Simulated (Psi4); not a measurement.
# C5H6 (2-methyl-1-buten-3-yne): B3LYP/6-31G(d) (spherical functions)

What is the vertical ionisation energy of C5H6 (2-methyl-1-buten-3-yne) at B3LYP/6-31G* (spherical functions)? 

The calculation is run with Psi4 1.11.

1 further run of the same task is left out (set aside as unsound or not needed).

**Experimental background.**

NIST CCCBDB quotes, for the gas: dipole moment 0.51 D.

The results are compared with them further down.

### 1 The structure to begin with

The species is C5H6 (11 atoms), meant as a singlet with charge 0. As SMILES, `C#CC(=C)C`. Geometry: relaxed at PBE0-D4/def2-TZVP.

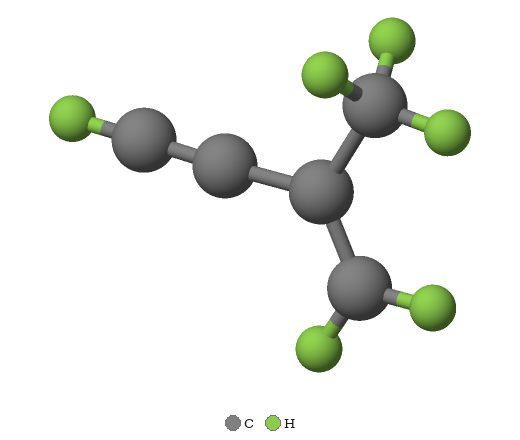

The structure, seen from a chosen angle (carbon grey, hydrogen green).

### 2 Energy and gradient at B3LYP/6-31G(d) (spherical functions)

File c5h6.xyz:

```xyz
11
C5H6
C     -1.345100     1.765600     1.023600
C     -0.786700     0.836000     0.502900
C     -0.073000    -0.237900    -0.105500
C     -0.718400    -1.309500    -0.570900
C      1.416500    -0.080200    -0.182900
H     -1.852900     2.580700     1.482100
H     -0.174900    -2.125300    -1.033200
H     -1.795300    -1.393800    -0.500600
H      1.842600     0.040200     0.816500
H      1.678700     0.815000    -0.752400
H      1.874100    -0.947800    -0.659100
```

File run_ase.py:

```python
import numpy as np
from ase.calculators.psi4 import Psi4
from ase.io import read

mol = read('c5h6.xyz')
calc = Psi4(atoms=mol, method='b3lyp', basis='6-31G*', memory='1600MB', num_threads=1, charge=0, multiplicity=1, label='calc')
calc.psi4.set_options({'puream': True, 'e_convergence': 1e-09, 'd_convergence': 1e-08, 'scf_type': 'pk', 'dft_radial_points': 99, 'dft_spherical_points': 590})
mol.calc = calc

forces = mol.get_forces()
print(f'energy: {mol.get_potential_energy():.6f} eV')
print('forces / eV A^-1')
print(np.round(forces, 5))
```

On the command line:

```bash
$ python run_ase.py
```

calc.dat:

```text
[...]
  Running in c1 symmetry.
[...]
  Nuclear repulsion =  143.477209785200586
[...]
  Multiplicity = 1
[...]
  Nalpha       = 18
  Nbeta        = 18
[...]
    Number of basis functions: 82
[...]
   @RKS iter   1:  -193.72133821335066   -4.34841e-01   9.11612e-03 DIIS/ADIIS
[...]
   @RKS iter  12:  -194.04824902532539   -6.25278e-13   2.22170e-09 DIIS
[...]
    Orbital Energies [Eh]
    ---------------------
    Doubly Occupied:
       1A    -10.209285     2A    -10.179857     3A    -10.178612
       4A    -10.178095     5A    -10.174323     6A     -0.821071
       7A     -0.731633     8A     -0.693785     9A     -0.601955
      10A     -0.516677    11A     -0.478927    12A     -0.440803
      13A     -0.422906    14A     -0.387261    15A     -0.369104
      16A     -0.314724    17A     -0.270339    18A     -0.235605
[...]
  @RKS Final Energy:  -194.04824902532539
   => Energetics <=
    Nuclear Repulsion Energy =            143.4772097852005857
    One-Electron Energy =                -543.5653711135321373
    Two-Electron Energy =                 229.7756160677140826
    DFT Exchange-Correlation Energy =     -23.7357037647078890
    Empirical Dispersion Energy =           0.0000000000000000
    VV10 Nonlocal Energy =                  0.0000000000000000
    Total Energy =                       -194.0482490253253900
[...]
 Multipole Moments:
 ------------------------------------------------------------------------------------
     Multipole            Electronic (a.u.)      Nuclear  (a.u.)        Total (a.u.)
 ------------------------------------------------------------------------------------
 L = 1.  Multiply by 2.5417464519 to convert [e a0] to [Debye]
 Dipole X            :         -2.7203126            2.8788299            0.1585173
 Dipole Y            :          1.8338618           -1.8734358           -0.0395740
 Dipole Z            :          1.1961735           -1.2326114           -0.0364379
 Magnitude           :                                                    0.1673964
[...]
  -Total Gradient:
     Atom            X                  Y                   Z
    ------   -----------------  -----------------  -----------------
       1        0.006663637565    -0.011580032678    -0.006454087939
       2       -0.004036866982     0.007643746736     0.004222236580
       3        0.000338737424    -0.003950627820    -0.002004641001
       4        0.003661322892     0.006619220520     0.002910809914
       5       -0.004119871340    -0.000295282938     0.000164721501
       6        0.000748523057    -0.001028108380    -0.000586169577
       7       -0.000079238041     0.001878133936     0.000938976074
       8        0.001817754837     0.001098355618     0.000350467510
       9       -0.001715287260    -0.000151857194    -0.001908568189
      10       -0.001432256499    -0.001840000174     0.001361347260
      11       -0.001847208969     0.001607833266     0.001005667432
[...]
```

Standard output:

```text
energy: -5280.321812 eV
forces / eV A^-1
[[-0.34266  0.59547  0.33188]
 [ 0.20758 -0.39306 -0.21712]
 [-0.01742  0.20315  0.10308]
 [-0.18827 -0.34037 -0.14968]
 [ 0.21185  0.01518 -0.00847]
 [-0.03849  0.05287  0.03014]
 [ 0.00407 -0.09658 -0.04828]
 [-0.09347 -0.05648 -0.01802]
 [ 0.0882   0.00781  0.09814]
 [ 0.07365  0.09462 -0.07   ]
 [ 0.09499 -0.08268 -0.05171]]
```

Wall time 36 s (1 thread of Intel Xeon Platinum 8259CL at 2.50GHz (Skylake/Cascade Lake), shared host); peak memory 0.96 GiB.

### 3 The doublet cation, same level

File input.inp:

```
memory 1600 mb

molecule geom {
  1 2
  C     -1.345100     1.765600     1.023600
  C     -0.786700     0.836000     0.502900
  C     -0.073000    -0.237900    -0.105500
  C     -0.718400    -1.309500    -0.570900
  C      1.416500    -0.080200    -0.182900
  H     -1.852900     2.580700     1.482100
  H     -0.174900    -2.125300    -1.033200
  H     -1.795300    -1.393800    -0.500600
  H      1.842600     0.040200     0.816500
  H      1.678700     0.815000    -0.752400
  H      1.874100    -0.947800    -0.659100
  units angstrom
  symmetry c1
}

set reference uks
set puream true
set e_convergence 1e-09
set d_convergence 1e-08
set scf_type pk
set dft_radial_points 99
set dft_spherical_points 590
set maxiter 200

E, wfn = gradient("b3lyp/6-31G*", return_wfn=True)
print_variables()
```

On the command line:

```bash
$ psi4 -n 1 input.inp input.out
```

input.out:

```text
[...]
  Running in c1 symmetry.
[...]
  Nuclear repulsion =  143.477209785200586
[...]
  Multiplicity = 2
[...]
  Nalpha       = 18
  Nbeta        = 17
[...]
    Number of basis functions: 82
[...]
   @UKS iter   1:  -193.53669426097653   -2.50197e-01   7.08151e-03 ADIIS/DIIS
[...]
   @UKS iter  16:  -193.72542920126179   -3.09797e-12   8.17485e-09 DIIS
[...]
   @S^2 Observed:                7.644034361E-01
[...]
  @UKS Final Energy:  -193.72542920126179
   => Energetics <=
    Nuclear Repulsion Energy =            143.4772097852005857
    One-Electron Energy =                -534.9580979509776171
    Two-Electron Energy =                 221.2313862147430541
    DFT Exchange-Correlation Energy =     -23.4759272502277909
    Empirical Dispersion Energy =           0.0000000000000000
    VV10 Nonlocal Energy =                  0.0000000000000000
    Total Energy =                       -193.7254292012617896
[...]
 Multipole Moments:
 ------------------------------------------------------------------------------------
     Multipole            Electronic (a.u.)      Nuclear  (a.u.)        Total (a.u.)
 ------------------------------------------------------------------------------------
 L = 1.  Multiply by 2.5417464519 to convert [e a0] to [Debye]
 Dipole X            :         -3.2628770            2.8788299           -0.3840471
 Dipole Y            :          1.8022832           -1.8734358           -0.0711526
 Dipole Z            :          1.2370832           -1.2326114            0.0044718
 Magnitude           :                                                    0.3906083
[...]
  -Total Gradient:
     Atom            X                  Y                   Z
    ------   -----------------  -----------------  -----------------
       1        0.020315840629    -0.032155185096    -0.018114852990
       2       -0.028550708423     0.056853431507     0.031247098688
       3       -0.030809647539    -0.074255355534    -0.033685261724
       4        0.034922618718     0.048370803541     0.020413147571
       5        0.000535953938     0.006840126152     0.003156200007
       6        0.003336512538    -0.005740581864    -0.003201282886
       7       -0.000545600021     0.002180163558     0.001136696882
       8        0.003347317390     0.001769244447     0.000524020644
       9       -0.000836176253    -0.001311084693    -0.003020799691
      10       -0.000470821806    -0.003356994384     0.000991869599
      11       -0.001246013449     0.000806737572     0.000553883576
[...]
```

Run time: 64 s. Hardware: 1 thread of Intel Xeon Platinum 8259CL at 2.50GHz (Skylake/Cascade Lake), shared host; peak memory 0.95 GiB.

### 4 Outcome

Level: B3LYP/6-31G* (spherical functions).

| quantity | value |
| --- | --- |
| singlet C5H6: total energy | -194.04825 Eh |
| singlet C5H6: dipole moment | 0.43 D |
| singlet C5H6: HOMO energy | -6.41 eV |
| singlet C5H6: LUMO energy | -0.41 eV |
| singlet C5H6: HOMO–LUMO gap | 6.00 eV |
| singlet C5H6: largest force on an atom | 0.763 eV/Å |
| doublet cation: total energy | -193.72543 Eh |
| doublet cation: HOMO energy (highest over α and β) | -13.79 eV |
| doublet cation: LUMO energy (lowest over α and β) | -11.15 eV |
| doublet cation: ⟨S²⟩ | 0.764 |
| doublet cation: largest force on an atom | 4.482 eV/Å |
| vertical ionisation energy (to the doublet cation) | 8.784 eV |

In words: Removing an electron at fixed nuclei costs 8.78 eV (848 kJ/mol). The largest force (singlet C5H6) is 0.76 eV/Å: the shape isn't a stationary point for this species at this level. The negative HOMO energy of the first species, 6.41 eV, lies 2.37 eV below that difference. At B3LYP/6-31G*: Experiment gives 0.51 D for the dipole moment (NIST CCCBDB), so the computed value is 0.08 D (17 %) too low.
